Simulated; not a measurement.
# EuS (Fm-3m): phonon inputs changed

Which inputs matter for the phonons of EuS (Fm-3m), and which break the run?

Main program and level: unnamed code; DFT PBEsol+U, scalar-relativistic, plane waves, PAW.

The database entry behind the starting cell differs from later determinations by our own check (0.1 to 0.3 % short, probably kX units), so it need not match the best structure at ambient conditions.

## Step 1: Starting point

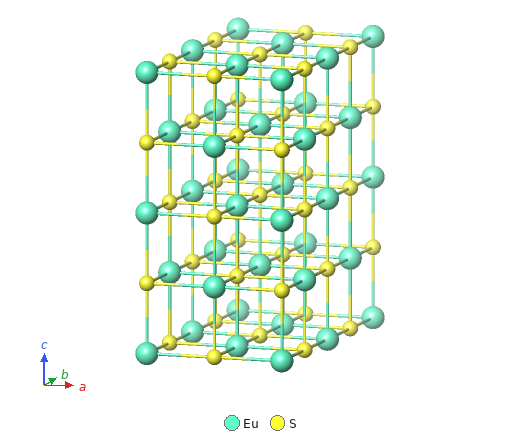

Start, viewed slightly off an axis; europium green, sulfur yellow. 1×2×2 cells are drawn. This picture shows the conventional cell, with its axes. Some periodic images of atoms are drawn too.

## Step 2: Modes at Γ

The cell comes from relaxations at this level that are not shown. The zone centre comes first: it holds the modes that light can see, as far as symmetry allows. The response to a homogeneous field gives the Born charges and the dielectric tensor.

Input file input.yaml:

```yaml
crystal:
  lattice:
    - [0.0, 2.9368372935, 2.9368372935]
    - [2.9368372935, 0.0, 2.9368372935]
    - [2.9368372935, 2.9368372935, 0.0]
  atoms:
    - { symbol: Eu, position: [0.0, 0.0, 0.0], spin: 7.53 }
    - { symbol: S, position: [0.5, 0.5, 0.5] }
kpoints:
  mp_grid: { grid: [12, 12, 12] }
hamiltonian:
  xc: pbesol
  hubbard: { sites: [{ species: Eu, l: f, u_eff: 6.0 }] }
scf:
  occupations: { method: gaussian, width: 0.02 }
  convergence: { dr2_threshold: 1.0e-10 }
output:
  eigenvalues: true
  populations: true
magnetization:
  spin_polarized: true
phonons:
  method: dfpt
  dielectric: true
  rigid_motions: translations
```

The run is started by

```sh
$ dft run input.yaml --threads 4 --pin off --max-ram 14336MiB --backend cpu --events-out ev --progress --plain --runs-dir out
```

Numbers of over 12 decimals in the logs are rounded to 6 here.

Log:

```text
Eu: projections on atomic orbitals take those of the free atom [Kr 4d10] 4f7 5s2 5p6 5d0 6s2, of charge +0.00 (hamiltonian.pseudopotentials.projection_atoms); the dataset's partial waves leave at most 1.0e-3 of an orbital's norm unspanned inside its sphere
S: projections on atomic orbitals take those of the free atom [Ne] 3s2 3p4, of charge +0.00 (hamiltonian.pseudopotentials.projection_atoms); the dataset's partial waves leave at most 1.6e-7 of an orbital's norm unspanned inside its sphere
Engine: dft, x86_64-unknown-linux-gnu
Pseudopotentials: kind: paw
Pseudopotential: Eu, paw, valence charge 17, recommended cutoff 420 eV (normal), Eu.paw
Pseudopotential: S, paw, valence charge 6, recommended cutoff 420 eV (normal), S.paw
Functional definition: PBEsol
  exchange = pbesol_x
  correlation = pbesol_c
Crystal: 2 atoms, lattice volume = 50.661 Å³
Basis set: ecut = 420 eV, 965 PW (Γ), exchange–correlation on 60×60×60 points (8 copies of the dense FFT grid, shifted against one another)
Bands: 22, of which v1, the nominal top of the filled ones, is band 12 counted from 1 (11 counted from 0)
Symmetry: 48 space group operations
Space group: Fm-3m (ITA 225), of the structure as read, at distance tolerance 3.7e-5 Å
Magnetic group: BNS 225.116 (UNI 1618), of the structure as read, at distance tolerance 3.7e-5 Å
k-points: 72 of 1728
Non-local potential: Eu, projectors of the file, l = 0: 3, l = 1: 2, l = 2: 2, l = 3: 3
Non-local potential: S, projectors of the file, l = 0: 2, l = 1: 2, l = 2: 2
PAW form: soft (Blöchl's): semilocal exchange-correlation on the pseudo side does not see the compensation charge
PAW frozen core: Eu, regenerated for the run's functional, and the local potential with it (the file was generated under x = pbe(κ = 0.804, μ = 0.219515), c = pbe(β = 0.066725))
PAW frozen core: S, regenerated for the run's functional, and the local potential with it (the file was generated under x = pbe(κ = 0.804, μ = 0.219515), c = pbe(β = 0.066725))
PAW one-centre angular grid: Eu, 590 points (default); XC on 64 Gauss nodes
PAW one-centre angular grid: S, 110 points (default); XC on 64 Gauss nodes
Initial density: superposition of atomic densities (chi_scale 0.1, normalization cell)
Initial wavefunctions: pseudopotential atomic-orbital guess
Functional: x = pbesol(κ = 0.804, μ = 0.123457), c = pbesol(β = 0.046)
Initial density: handed on by an earlier stage of this run
SCF 1 converged in 6 iterations: F = -9553.443595 eV  dr2 = 1.58e-12
  greatest PAW one-centre occupation: 1.000 electrons in one spin orbital (limit 2), on the Eu atom at site 0 (counted from 0), in its partial waves of l = 0
Bands: 20, of which v1, the nominal top of the filled ones, is band 12 counted from 1 (11 counted from 0)
k-points: 163 of 1728 (irreducible under 8 space group operations, time reversal used)
Initial density: read from a saved state, or passed on in memory by an earlier SCF of this step, an earlier step, the calling program or the single point that the run made first
Starting moments: Σ|m| = 7.53 μB on 1 of 2 sites; this step starts from the density that it was given
iter 1 solved again at ethr=1.19e-8 eV; its pass at ethr=3.10e-3 eV (dr2=2.74e-6 eV) is discarded
SCF iter   1: F=—  HF=-9553.443595 eV  |F-HF|=—  |Δ(HF+E_count)|=         —  Δρ=3.67e-7 (↑3.67e-7 ↓3.53e-7)  dr2=9.36e-12  dr2_m=5.90e-11  M=7.000 μB ∫|m|=7.144 μB  β_m=0.30  ethr=1.19e-8  ⟨swp⟩=4.2  Hψ=57489  notcnv=0
eigensolver tolerance schedule: the retry pair's looser diagonalisation over-reported the residual by 292835.83 of it (diagonalisation noise at an unbounded share of the residual, at the tolerance the schedule requests for it); recorded, not acted on — ethr = c·dr2/N_el stays at c = 1.0e-1
preconditioner: auto → none  [insulator: Δε(μ)=0.344 eV  Ē_g=13.841 eV  σ=0.020 eV  W_gap=1.00  n_scr=14 (ndim 8)  ℏωp=23.9 eV  f_vac=0.000  D(μ)=0.00/eV (n_scr^D=0)  ε∞_Penn≈4.0]
SCF iter   2: F=—  HF=-9553.443595 eV  |F-HF|=—  |Δ(HF+E_count)|=   2.08e-7  Δρ=2.74e-7 (↑2.56e-7 ↓2.74e-7)  dr2=9.15e-12  dr2_m=3.07e-11  M=7.000 μB ∫|m|=7.144 μB  β_m=0.40  ethr=1.00e-12  ⟨swp⟩=9.3  Hψ=36822  notcnv=0
SCF iter   3: F=-9553.443595 eV  HF=-9553.443595 eV  |F-HF|=2.00e-11  |Δ(HF+E_count)|=  3.27e-11  Δρ=1.85e-7 (↑1.85e-7 ↓1.84e-7)  dr2=3.43e-13  dr2_m=1.57e-11  M=7.000 μB ∫|m|=7.144 μB  ethr=1.00e-12  ⟨swp⟩=4.9  Hψ=27031  notcnv=0
SCF 2 converged in 3 iterations: F = -9553.443595 eV  dr2 = 3.43e-13
NSCF: frozen V_eff on 28 k-points
DFPT response loops at Γ: preconditioner auto → none (the input reference at scf.mixing.eps_inf says where Resta's filter doesn't serve); β = 0.30; Broyden in place of MSR1
── the response to a field inside a basis, on 12×12×12 k-points: an SCF that follows is theirs, and a resumed run solves both again ──
Bands: 16, of which v1, the nominal top of the filled ones, is band 12 counted from 1 (11 counted from 0)
k-points: 182 of 1728 (irreducible under 12 space group operations)
Initial wavefunctions: pseudopotential atomic-orbital guess (no wavefunctions were taken with the density)
Eigensolver: Dense (364 Hₖ)
SCF iter   1: F=—  HF=-9553.442270 eV  |F-HF|=—  |Δ(HF+E_count)|=         —  Δρ=6.27e-5 (↑6.27e-5 ↓4.41e-5)  dr2=8.08e-7  dr2_m=3.32e-7  M=7.000 μB ∫|m|=7.144 μB  β_m=0.30  ethr=1.00e-1
preconditioner: auto → none  [insulator: Δε(μ)=0.484 eV  Ē_g=13.259 eV  σ=0.020 eV  W_gap=1.00  n_scr=14 (ndim 8)  ℏωp=23.9 eV  f_vac=0.000  D(μ)=0.00/eV (n_scr^D=0)  ε∞_Penn≈4.3]
SCF iter   2: F=—  HF=-9553.442270 eV  |F-HF|=—  |Δ(HF+E_count)|=   9.36e-7  Δρ=4.89e-5 (↑4.89e-5 ↓3.08e-5)  dr2=5.59e-7  dr2_m=2.27e-7  M=7.000 μB ∫|m|=7.144 μB  β_m=0.61  ethr=3.51e-9
SCF iter   3: F=—  HF=-9553.442272 eV  |F-HF|=—  |Δ(HF+E_count)|=   1.19e-6  Δρ=2.23e-5 (↑2.23e-5 ↓6.52e-6)  dr2=3.77e-7  dr2_m=3.65e-8  M=7.000 μB ∫|m|=7.144 μB  β_m=0.48  ethr=2.43e-9
SCF iter   4: F=—  HF=-9553.442271 eV  |F-HF|=—  |Δ(HF+E_count)|=   1.51e-7  Δρ=3.33e-6 (↑3.33e-6 ↓1.43e-6)  dr2=2.62e-9  dr2_m=1.86e-9  M=7.000 μB ∫|m|=7.144 μB  β_m=0.51  ethr=1.64e-9
SCF iter   5: F=—  HF=-9553.442271 eV  |F-HF|=—  |Δ(HF+E_count)|=  3.37e-10  Δρ=1.34e-6 (↑1.34e-6 ↓7.29e-7)  dr2=2.44e-10  dr2_m=3.03e-10  M=7.000 μB ∫|m|=7.144 μB  β_m=0.61  ethr=1.14e-11
SCF iter   6: F=-9553.442271 eV  HF=-9553.442271 eV  |F-HF|=1.82e-11  |Δ(HF+E_count)|=  1.47e-10  Δρ=2.36e-7 (↑2.36e-7 ↓1.96e-7)  dr2=1.57e-11  dr2_m=5.59e-12  M=7.000 μB ∫|m|=7.144 μB  ethr=1.06e-12
SCF 1 converged in 6 iterations: F = -9553.442271 eV  dr2 = 1.57e-11
  greatest PAW one-centre occupation: 1.001 electrons in one spin orbital (limit 2), on the Eu atom at site 0 (counted from 0), in its partial waves of l = 0
DFPT response loops at Γ: mixed as the last ones told, above
WARN: field response: ε∞ stands inside a basis, on 12×12×12 points; the force constants stand on the 12×12×12 k-mesh, whose period is 12.73 times the interband length at k = (0.0000, -0.5000, -0.5000) (spin ↑), direct gap 0.779 eV, under 14: take them and everything formed from them as unconverged, and compare with a denser kpoints.mp_grid
SCF converged after 3 iterations
Magnetization: 7.0000 μB (15.0000 up, 8.0000 down)
Absolute magnetization: 7.1442 μB (∫|ρ↑−ρ↓|, with the PAW one-centre terms)
Spin contamination: 0.0100 ħ² per cell (⟨S²⟩ above its minimum at these occupations)
Per-site moments (μB) at R_I (Å): [(6.843689, 1.211445), (-0.067960, 1.211445)]
Free energy (F): -9553.443595 eV
Harris-Foulkes:  -9553.443595 eV  (|F-HF|=2.00e-11)
Internal energy: -9553.443595 eV  (E = F + TS)
E sigma→0 (E₀):  -9553.443595 eV
Fermi energy:    9.648769 eV
--- Per-component energies (eV) ---
  E_band       = -8.771869
  E_kinetic    = 459.688501
  E_local      = -2121.184737  (includes V_loc(G=0)·N_el)
  E_nonlocal   = 510.156371
  E_hartree    = 843.835860
  E_xc         = -272.772688
  E_vxc        = -290.724302  (∫ρ·V_xc dr)
  E_hubbard    = 0.161777  (on-site DFT+U / exact-exchange correction)
  E_vhub       = -20.601952  (the Hubbard potential's part of the band-sum identity)
  E_paw        = -6874.972284  (= ΣΔE_a)
  E_vpaw       = -233.777446  (= ΣTr[D̂ρ^β])
  E_aug_tail   = 0.000001  (compensation charges beyond the density's cutoff)
  E_ewald      = -2099.005179
  E_core_change = 0.648780  (= ΣΔE_core)
  E_smearing   = -0.000000  (= −TS)
  E_closure    = 0.000000  (closes the sum)
  Σ components = -9553.443595   (vs F -9553.443595, Δ=0.00e0)
--- Band table (eV; the first three rows and the last of 326) ---
  k-point 0 ↑: bands = [... 8 lower, 8.1888, 8.4203, 8.4203, 8.4203, 9.4768, 9.4768, 9.4768, 11.7646, ... 4 higher]
  k-point 1 ↑: bands = [... 8 lower, 8.1947, 8.4071, 8.4071, 8.4207, 9.2389, 9.3231, 9.3231, 11.8702, ... 4 higher]
  k-point 2 ↑: bands = [... 8 lower, 8.2102, 8.3732, 8.3732, 8.4217, 8.8716, 9.0064, 9.0064, 11.9970, ... 4 higher]
  k-point 162 ↓: bands = [... 8 lower, 13.1016, 13.1016, 15.2560, 15.9183, 17.1126, 18.6689, 18.6689, 18.9403, ... 4 higher]
Occupation matrices written to <dir>
--- Phonons (Γ-DFPT): 2 representative perturbations + reference, on 163 of 1728 k-points (Σ response iterations 21) ---
  k mesh reduced under 8 symmetry operations, with k and −k counted as one. Each operation leaves every solved perturbation unchanged. A smaller set is not considered because the run has a Hubbard term
  ASR residual: 1.292e-5 → 0.000e0 eV/Å²; symmetrization residual: 4.084e-8 eV/Å²
  ASR residual per site (eV/Å²): 1.29e-5 3.91e-6
  Γ frequencies (cm⁻¹): 0.00 0.00 0.00 176.21 176.21 176.21
  ε∞ (high-frequency dielectric tensor):
        7.424831     0.000000    -0.000000
        0.000000     7.424831     0.000000
       -0.000000     0.000000     7.424831
  ε⁰ (static dielectric tensor: ions relaxed, cell fixed):
       15.649990    -0.000000    -0.000000
       -0.000000    15.649990     0.000000
       -0.000000     0.000000    15.649990
  ε⁰ − ε∞ (ionic part):
        8.225158    -0.000000     0.000000
       -0.000000     8.225158     0.000000
        0.000000     0.000000     8.225158
  softest optical mode at Γ: 176.21 cm⁻¹; the repairs (sum rule, projections) moved no ω² at Γ by more than (0.19 cm⁻¹)²
  Born effective charges Z* (e; rows j = field, columns β = displacement):
    site 0:
         2.63836   -0.00000    0.00000
        -0.00000    2.63836   -0.00000
        -0.00000   -0.00000    2.63836
    site 1:
        -2.63836    0.00000   -0.00000
         0.00000   -2.63836    0.00000
         0.00000    0.00000   -2.63836
  Z* charge neutrality: 8.109e-4 e pre-enforcement
  solved inside a basis spanned on kpoints, on 12×12×12 k-points, its susceptibility summed on 16×16×16: ε∞ is read to err by 2.2e-2, Z* by 1.8e-2 e (field_mesh: kpoints solves on kpoints); Z* is corrected for what the basis lacks
  optical modes at Γ without the LO–TO term, one row a degenerate level:
      ω (cm⁻¹)  modes    IR ((D/Å)²/amu)
        176.21      3            18.1979
  optical modes at Γ + LO–TO along q̂ = [1.0000, 0.0000, 0.0000]:
      ω (cm⁻¹)  modes    IR ((D/Å)²/amu)
        176.21      2            12.1319
        255.82      1             6.0660
  optical modes at Γ + LO–TO along q̂ = [0.0000, 1.0000, 0.0000]:
      ω (cm⁻¹)  modes    IR ((D/Å)²/amu)
        176.21      2            12.1319
        255.82      1             6.0660
  optical modes at Γ + LO–TO along q̂ = [0.0000, 0.0000, 1.0000]:
      ω (cm⁻¹)  modes    IR ((D/Å)²/amu)
        176.21      2            12.1319
        255.82      1             6.0660
--- Löwdin populations: 2 sites ---
  site symbol       q [e]    m [muB]
     0     Eu     16.7573     7.0877
     1      S      6.2123    -0.0954
  spilling = 0.001322 (of n_electrons = 23.000000)
```

Run time: 75 s. Hardware: 4 threads of Intel Xeon 6975P-C (Granite Rapids), shared host; peak memory 1.8 GiB; 4.5 min of CPU time.

In the SCF lines HF is the Harris–Foulkes energy and dr2 the Hartree energy of the density residual, in eV; the loop may stop once dr2 is under the threshold and the program's other checks hold. Hψ counts applications of the Hamiltonian.

Numbers from this step:

- magnetization: 7.000 μB
- absolute magnetization: 7.144 μB
- site moments: 6.844, -0.06796 μB
- gap on the k-mesh: 0.3439 eV
- volume per atom: 25.33 Å³
- gap by spin: 0.3439, 2.175 eV
- sum-rule residual before enforcement: 1.29e-5 eV/Å²
- miss of the charge sum rule: 8.11e-4 e
- estimated error of the dielectric tensor: 0.02191
- estimated error of the Born charges: 0.01800 e
- point group: m-3m
- highest optical mode at the zone centre (no LO-TO term): 176.2 cm⁻¹
- lowest optical zone-centre mode: 176.2 cm⁻¹
- mean high-frequency dielectric constant: 7.425
- largest Born charge (third of the trace): 2.638 e
- mean static dielectric constant: 15.65

Without the LO-TO term. Patterns of degenerate modes are one choice out of their space. The modes at Γ (shares of kinetic energy by element, %):

```
mode  frequency (cm⁻¹)  symmetry  Eu %  S %
   1               0.0  acoustic    83   17
   2               0.0  acoustic    83   17
   3               0.0  acoustic    83   17
   4             176.2       T1u    17   83
   5             176.2       T1u    17   83
   6             176.2       T1u    17   83
```

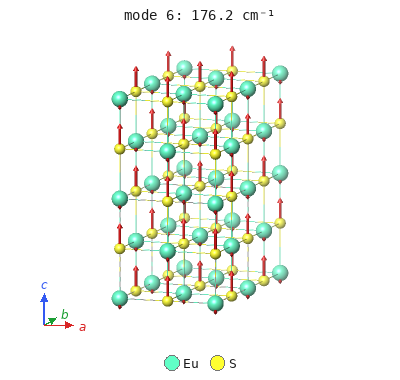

Displacement patterns of mode 6 at Γ; arrows are exaggerated. 1×2×2 conventional cells are drawn. Some periodic images of atoms are drawn too.

Before it was imposed, the acoustic sum rule was missed by 1.3e-5 eV/Å² and the charge sum rule by 8.1e-4 e. Small misses are needed for a sound result but don't prove that mesh and cutoff are converged. The lowest optical mode is real, 176 cm⁻¹.

The log warns of the k mesh: “the force constants stand on the 12×12×12 k-mesh, whose period is 12.73 times the interband length at k = (0.0000, -0.5000, -0.5000) (spin ↑), direct gap 0.779 eV, under 14: take them and everything formed from them as unconverged”.

[end of part 1 of 4]

[Logs are printed without paths, hosts, clocks, repeated set-up lines and the standing remarks that a program may print on its own settings, such as how far it seeks lower states.]

[Hosts, paths, dates, database ids (printed as entryN), source tags and the programs' standing remarks are cut or masked in the printed files.]
